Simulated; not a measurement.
# ScS (Fm-3m): from the cell to its phonons, part 2 of 3

Aim: the vibrations of ScS (Fm-3m), their spectra, and whether the structure is stable.

DFT PBEsol, scalar-relativistic, plane waves, PAW.

So far: Starting point; Bringing the structure to rest. The relaxed cell has a = 5.146 Å (conventional setting).

The database entry behind the starting cell differs from later determinations by our own check (about 0.5 % short, Sc-poor sample), so it need not match the best structure at ambient conditions.

**3. Relaxing to small forces for the phonons**

Phonons need a cell at rest on their own settings, so the relaxation is repeated with tight tolerances on forces and stress on the k mesh and occupations of the first response run.

input.yaml reads:

```yaml
crystal:
  lattice:
    - [0.0, 2.5731839579, 2.5731839579]
    - [2.5731839579, 0.0, 2.5731839579]
    - [2.5731839579, 2.5731839579, 0.0]
  atoms:
    - { symbol: Sc, position: [0.5, 0.5, 0.5] }
    - { symbol: S, position: [0.0, 0.0, 0.0] }
kpoints:
  mp_grid: { grid: [12, 12, 12] }
hamiltonian:
  xc: pbesol
scf:
  occupations: { method: methfessel_paxton, width: 0.15 }
output:
  forces: true
  stress: true
  eigenvalues: true
  write_density: true
  write_potential: true
  elf: true
  volumetric_format: npy
relax:
  adjacent_minimum: "off"
  f_tol: 0.001
  max_steps: 60
  cell: { stress_tol: 0.01 }
```

The run is started by

```sh
dft run input.yaml --threads 4 --pin off --max-ram 7168MiB --backend cpu --events-out ev --progress --plain --runs-dir out
```

Numbers of over 12 decimals in the logs are rounded to 6 here.

Log:

```text
[...]
Crystal: 2 atoms, lattice volume = 34.076 Å³
Basis set: ecut = 420 eV, 645 PW (Γ), exchange–correlation on 50×50×50 points (8 copies of the dense FFT grid, shifted against one another)
Bands: 13, of which v1, the nominal top of the filled ones, is band 9 counted from 1 (8 counted from 0)
Symmetry: 48 space group operations
[...]
k-points: 72 of 1728
[...]
k-point 71: bands = [... 5 lower, 6.7170, 6.7170, 7.0771, 13.3342, 13.3342, 14.4990, 14.9161, 14.9593, ... 4 higher]
--- Relaxed structure (2 steps of the walk, 2 accepted, 1 SCFs on fresh bases) ---
[...]
cell:  # Å, volume = 34.0674 Å³
    - [0, 2.572980, 2.572980]
    - [2.572980, 0, 2.572980]
    - [2.572980, 2.572980, 0]
  atoms:
    - { symbol: Sc, position: [0.500000, 0.500000, 0.500000] }
    - { symbol: S, position: [0, 0, 0] }
[key lines of the parts left out:]
SCF converged after 6 iterations
Free energy (F): -3000.283868 eV
Fermi energy:    12.531463 eV
P = ⅓ Tr σ = 0.0017 GPa (0.017 kbar)
```

Wall time 1.7 s (4 threads of Intel Xeon Platinum 8375C at 2.90GHz (Ice Lake), shared host); peak memory 0.43 GiB; 5.7 s of CPU time.

Little changed from the start: no atom moved by 0.005 Å and no cell edge by 0.1 %.

Numbers from this step:

```
pressure        : 0.001713 GPa
volume per atom : 17.03 Å³
```

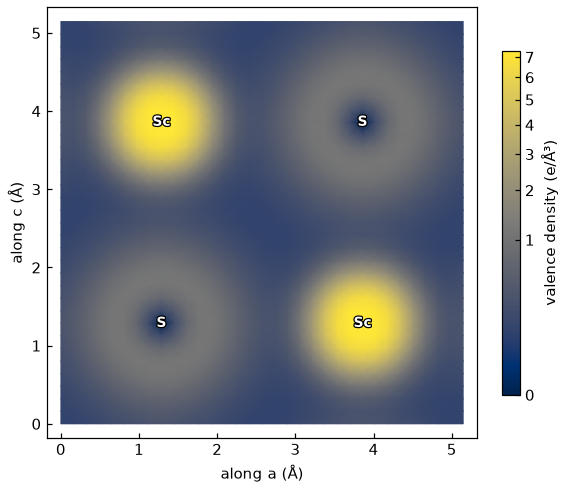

Valence density in the ac plane of the conventional cell at fractional y = 0.000, with atoms of Sc and S within 0.2 Å of it. It is the smooth field of the valence electrons, not physical close to the nuclei. The map starts off the cell's origin, so that atoms lie inside it. The colour scale is stretched toward low values.

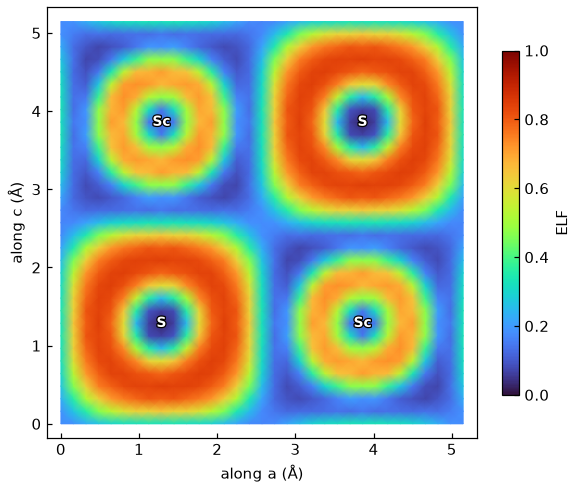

ELF in the ac plane of the conventional cell at fractional y = 0.000, with atoms of Sc and S within 0.2 Å of it. It is the smooth field of the valence electrons, not physical close to the nuclei. The map starts off the cell's origin, so that atoms lie inside it.

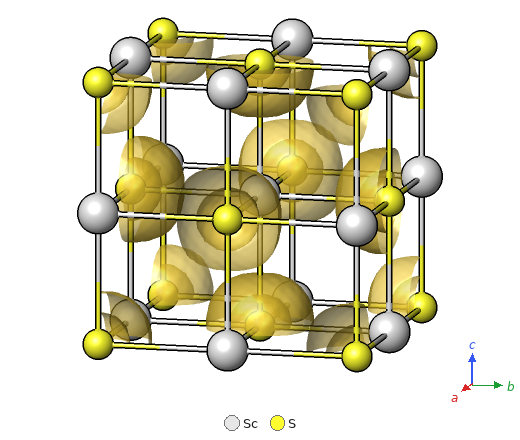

Surface of ELF = 0.77.

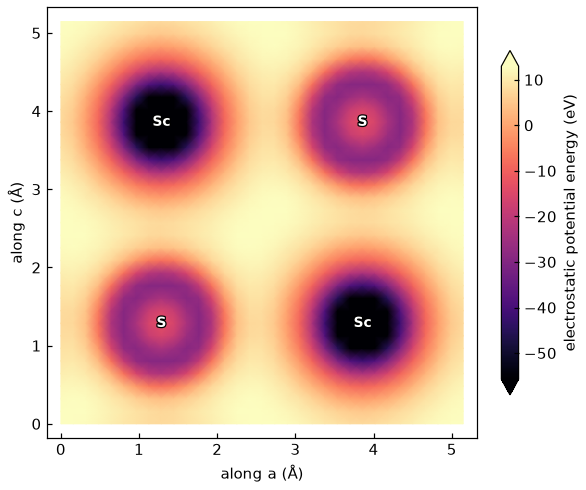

Electrostatic potential energy in the ac plane of the conventional cell at fractional y = 0.000, with atoms of Sc and S within 0.2 Å of it. With pseudopotentials it is smooth inside the atoms' cores, unlike the true potential. The map starts off the cell's origin, so that atoms lie inside it.

The forces vanish by symmetry and the pressure is 0.002 GPa, within the tolerances set. The cell now holds 17.03 Å³/atom.

**4. Modes at Γ**

The zone centre comes first: it holds the modes that light can see, as far as symmetry allows. No field response is asked, since the mesh shows no gap.

input.yaml, the sections that differ from step 3:

```yaml
crystal:
  lattice:
    - [0.0, 2.5729795901, 2.5729795901]
    - [2.5729795901, 0.0, 2.5729795901]
    - [2.5729795901, 2.5729795901, 0.0]
  atoms:
    - { symbol: Sc, position: [0.5, 0.5, 0.5] }
    - { symbol: S, position: [0.0, 0.0, 0.0] }
output:
  eigenvalues: true
phonons:
  method: dfpt
# kpoints, hamiltonian, scf: as in step 3
# relax: removed
```

Log:

```text
[...]
Crystal: 2 atoms, lattice volume = 34.067 Å³
Basis set: ecut = 420 eV, 645 PW (Γ), exchange–correlation on 50×50×50 points (8 copies of the dense FFT grid, shifted against one another)
Bands: 13, of which v1, the nominal top of the filled ones, is band 9 counted from 1 (8 counted from 0)
Symmetry: 48 space group operations
k-points: 163 of 1728 (irreducible under 8 space group operations, time reversal used)
[...]
SCF iter   1: F=—  HF=-3000.287405 eV  |F-HF|=—  |Δ(HF+E_count)|=         —  Δρ=4.32e-3  dr2=8.25e-3  ethr=1.77e-3  ⟨swp⟩=6.1  Hψ=25010  notcnv=0
[...]
SCF iter   7: F=-3000.283868 eV  HF=-3000.283868 eV  |F-HF|=4.55e-13  |Δ(HF+E_count)|=  7.64e-11  S|Δr|=    0.00e0  Δρ=6.21e-8  dr2=7.53e-13  ethr=1.00e-12  ⟨swp⟩=6.7  Hψ=13894  notcnv=0
SCF 1 converged in 7 iterations: F = -3000.283868 eV  dr2 = 7.53e-13
[...]
DFPT response loops at Γ: preconditioner auto → Kerker (q_TF=auto, 2.430 Å⁻¹) (partly filled bands, converged f_vac=0.000); β = 1.00, the filter's whole step (`scf.mixing.beta` (0.50) is not read by the response loops under this deck's `scf.mixing.preconditioner`; to damp them name `kerker` or `kerker_dos`, under which they read `scf.mixing.beta`, and type it under 1.00, their step now; both keys bind the ground state too); Broyden in place of MSR1
SCF converged after 7 iterations
[...]
Free energy (F): -3000.283868 eV
[...]
Internal energy: -3000.286499 eV  (E = F + TS)
E sigma→0 (E₀):  -3000.284526 eV
Entropy (-TS):   0.002631 eV (1.315 meV/atom)
Fermi energy:    12.531463 eV
[...]
--- Band table (eV; the first three rows and the last of 163) ---
  k-point 0: bands = [... 5 lower, 9.5897, 9.5897, 9.5897, 12.1744, 12.1744, 12.1744, 12.7002, 12.7002, ... 4 higher]
  k-point 1: bands = [... 5 lower, 9.0745, 9.3270, 9.3270, 12.3078, 12.3078, 12.3345, 13.0433, 13.0433, ... 4 higher]
  k-point 2: bands = [... 5 lower, 8.0023, 8.7913, 8.7913, 12.5822, 12.6223, 12.6223, 13.8850, 13.8850, ... 4 higher]
  k-point 162: bands = [... 5 lower, 6.7170, 6.7170, 7.0771, 13.3342, 13.3342, 14.4990, 14.9161, 14.9593, ... 4 higher]
--- Phonons (Γ-DFPT): 2 representative perturbations + reference, on 163 of 1728 k-points (Σ response iterations 6) ---
  k mesh reduced under 8 symmetry operations, with k and −k counted as one. Each operation leaves every solved perturbation unchanged. A smaller set is not used because it would not reduce the number of displacements times k-points to solve
  ASR residual: 3.458e-5 → 0.000e0 eV/Å²; symmetrization residual: 7.869e-7 eV/Å²
  ASR residual per site (eV/Å²): 2.04e-6 3.46e-5
  Γ frequencies (cm⁻¹): 0.00 0.00 0.00 326.37 326.37 326.37
  non-analytic LO–TO correction: not included (Born effective charges unavailable; polar crystals: no LO–TO splitting at Γ)
```

Run time: 4.7 s. Hardware: 4 threads; peak memory 0.62 GiB; 16 s of CPU time.

Numbers from this step:

```
sum-rule residual before enforcement                    : 3.46e-5 eV/Å²
point group                                             : m-3m
highest optical mode at the zone centre (no LO-TO term) : 326.4 cm⁻¹
lowest optical zone-centre mode                         : 326.4 cm⁻¹
```

Patterns of degenerate modes are one choice out of their space. Modes at Γ, with each element's share of the kinetic energy:

```csv
mode,frequency (cm⁻¹),symmetry,Sc %,S %
1,0.0,acoustic,58,42
2,0.0,acoustic,58,42
3,0.0,acoustic,58,42
4,326.4,T1u,42,58
5,326.4,T1u,42,58
6,326.4,T1u,42,58
```

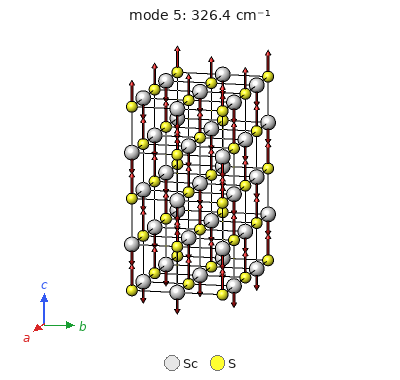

Displacement patterns of mode 5 at Γ; arrows are exaggerated. 2×1×2 conventional cells are drawn. Some periodic images of atoms are drawn too.

Before it was imposed, the acoustic sum rule was missed by 3.5e-5 eV/Å². Small misses are needed for a sound result but don't prove that mesh and cutoff are converged. The lowest optical mode is real, 326 cm⁻¹.

**5. Response at finite wavevector**

Stability and thermal properties need the whole zone. Linear response on a 4×4×4 q mesh gives force constants as far as a supercell of that size would.

input.yaml: that of step 4 with these lines changed.

```diff
@@ -18 +18,8 @@
   method: dfpt
+  qmesh: [4, 4, 4]
+  temperatures: { t_max: 1000, t_step: 50 }
+  qpath:
+    path:
+      - [[0.0, 0.0, 0.0], [0.5, 0.0, 0.5], [0.625, 0.25, 0.625]]
+      - [[0.375, 0.375, 0.75], [0.0, 0.0, 0.0], [0.5, 0.5, 0.5], [0.5, 0.25, 0.75], [0.5, 0.0, 0.5]]
+    npoints: 10
```

Log:

```text
[...]
Crystal: 2 atoms, lattice volume = 34.067 Å³
Basis set: ecut = 420 eV, 645 PW (Γ), exchange–correlation on 50×50×50 points (8 copies of the dense FFT grid, shifted against one another)
Bands: 13, of which v1, the nominal top of the filled ones, is band 9 counted from 1 (8 counted from 0)
Symmetry: 48 space group operations
k-points: 72 of 1728
[...]
SCF iter   1: F=—  HF=-3000.287466 eV  |F-HF|=—  |Δ(HF+E_count)|=         —  Δρ=4.21e-3  dr2=7.76e-3  ethr=1.77e-3  ⟨swp⟩=5.9  Hψ=11007  notcnv=0
[...]
SCF iter   8: F=-3000.283868 eV  HF=-3000.283868 eV  |F-HF|=9.09e-13  |Δ(HF+E_count)|=  4.55e-12  S|Δr|=    0.00e0  Δρ=3.60e-8  dr2=5.64e-13  ethr=1.00e-12  ⟨swp⟩=7.9  Hψ=5215  notcnv=0
SCF 1 converged in 8 iterations: F = -3000.283868 eV  dr2 = 5.64e-13
[...]
phonons: the bands overlap, so this run is a metal and interpolates without the dipole-dipole term. If the crystal is really an insulator or semiconductor, its LO-TO splitting is missing
NSCF: frozen V_eff on 72 k-points
[...]
DFPT response loops at q = (0, 0, 0) (fractional): preconditioner auto → Kerker (q_TF=auto, 2.430 Å⁻¹) (partly filled bands, converged f_vac=0.000); β = 1.00, the filter's whole step (`scf.mixing.beta` (0.50) is not read by the response loops under this deck's `scf.mixing.preconditioner`; to damp them name `kerker` or `kerker_dos`, under which they read `scf.mixing.beta`, and type it under 1.00, their step now; both keys bind the ground state too); Broyden in place of MSR1
[...]
SCF converged after 8 iterations
[...]
Free energy (F): -3000.283868 eV
[...]
Internal energy: -3000.286499 eV  (E = F + TS)
E sigma→0 (E₀):  -3000.284526 eV
Entropy (-TS):   0.002631 eV (1.315 meV/atom)
Fermi energy:    12.531463 eV
[...]
--- Band table (eV; the first three rows and the last of 72) ---
  k-point 0: bands = [... 5 lower, 9.5897, 9.5897, 9.5897, 12.1744, 12.1744, 12.1744, 12.7002, 12.7002, ... 4 higher]
  k-point 1: bands = [... 5 lower, 9.0745, 9.3270, 9.3270, 12.3078, 12.3078, 12.3345, 13.0433, 13.0433, ... 4 higher]
  k-point 2: bands = [... 5 lower, 8.0023, 8.7913, 8.7913, 12.5822, 12.6223, 12.6223, 13.8850, 13.8850, ... 4 higher]
  k-point 71: bands = [... 5 lower, 6.7170, 6.7170, 7.0771, 13.3342, 13.3342, 14.4990, 14.9161, 14.9593, ... 4 higher]
--- Phonons (Γ-DFPT): 2 representative perturbations + reference (Σ response iterations 6) ---
  ASR residual: 2.983e-5 → 0.000e0 eV/Å²; symmetrization residual: 5.519e-7 eV/Å²
  ASR residual per site (eV/Å²): 1.64e-5 2.98e-5
  Γ frequencies (cm⁻¹): 0.00 0.00 0.00 326.37 326.37 326.37
--- Phonons (arbitrary-q DFPT): 8 irreducible q on the 4×4×4 mesh ---
  q = [0.0000, 0.0000, 0.0000] (star 1, of the zone-centre solve; hermiticity 1.51e-7, symmetrization 9.80e-14): -0.00 -0.00 0.00 326.37 326.37 326.37
  q = [0.0000, 0.0000, 0.2500] (star 8, 2 solved perturbations on 936 of 1728 k-point pairs; hermiticity 3.90e-7, symmetrization 4.66e-13): 126.89 126.89 158.87 316.46 316.46 319.65
[...]
q = [0.0000, 0.2500, 0.2500] (star 6, 4 solved perturbations in 1608 linear systems a pass and spin channel, the states on 510 of 1728 k-point pairs; hermiticity 4.71e-7, symmetrization 1.25e-13): 92.62 92.62 189.68 301.07 329.30 329.30
[...]
sum rule: each row above includes the acoustic sum rule's correction from the zone centre's row sums; it moved no ω² by more than (0.50 cm⁻¹)²
  mesh force constants: q→R imaginary residual 4.84e-18; ASR residual 2.983e-5 → 0.000e0 eV/Å²; symmetrization residual 3.553e-15 eV/Å²
  interpolated dispersion: 62 rows × 6 modes
  density of states and harmonic sums: on the 24×24×24 q-mesh, interpolated from the force constants of a 4×4×4 supercell (no non-analytic term)
  largest difference from the sums on the solved wave vectors: F 1.07e-2 eV, S 1.48e-5 and C_V 4.02e-6 eV/K
  zero-point energy: 0.085398 eV/cell   skipped modes (ω ≤ 0): 3   left out of the sums: 3.62e-5 of the cell's modes: C_V's classical limit lies that fraction below 3 k_B per atom; for a crystal, a wire or a layer, F and S can be off by more, and a phonons.interpolated_qmesh denser along its periods is the remedy for the sampling
```

The job ended after 2 min (4 threads; peak memory 2.2 GiB; 7.6 min of CPU time).

This step gave:

```yaml
sum_rule_residual_before_enforcement: 2.98e-5 eV/Å²
lowest_frequency_on_the_path: 0 cm⁻¹
highest_frequency_on_the_path_or_at_a_solved_wavevector: 337.9 cm⁻¹
mean_frequency: 229.6 cm⁻¹
debye_temperature_second_moment: 458 K
logarithmic_mean_frequency: 210.2 cm⁻¹
lowest_mode_on_the_q_mesh_acoustic_modes_at_gamma_apart: 92.62 cm⁻¹
zero_point_energy_per_atom: 42.7 meV
heat_capacity_at_300_k: 22.31 J/(mol atoms K)
vibrational_entropy_at_300_k: 26.13 J/(mol atoms K)
edges_of_the_widest_gap_between_branches_on_path_and_mesh: 193.8, 285.5 cm⁻¹
```

Frequencies (cm⁻¹) solved at each irreducible wavevector; negative means imaginary. Frequencies by wavevector, by row:

| q in reciprocal lattice units | star | mode 1 | mode 2 | mode 3 | mode 4 | mode 5 | mode 6 |
| --- | --- | --- | --- | --- | --- | --- | --- |
| 0 0 0 | 1 | 0 | 0 | 0 | 326.4 | 326.4 | 326.4 |
| 0 0 0.25 | 8 | 126.9 | 126.9 | 158.9 | 316.5 | 316.5 | 319.6 |
| 0 0 -0.5 | 4 | 140.8 | 193.8 | 193.8 | 285.5 | 285.5 | 324.1 |
| 0 0.25 0.25 | 6 | 92.6 | 92.6 | 189.7 | 301.1 | 329.3 | 329.3 |
| 0 0.25 -0.5 | 24 | 126.6 | 151.6 | 159.5 | 315.2 | 316.7 | 325.5 |
| 0 0.25 -0.25 | 12 | 120.9 | 167.9 | 180.3 | 286.2 | 309.1 | 329.6 |
| 0 -0.5 -0.5 | 3 | 115.5 | 115.5 | 124.9 | 325.2 | 325.2 | 337.9 |
| 0.25 -0.5 -0.25 | 6 | 128.8 | 128.8 | 148.4 | 295.8 | 331 | 331 |

(Part 2 of 3 ends here.)

[Logs are printed without paths, hosts, clocks, repeated set-up lines and the standing remarks that a program may print on its own settings, such as how far it seeks lower states.]

[Hosts, paths, dates, database ids (printed as entryN), source tags and the programs' standing remarks are cut or masked in the printed files.]
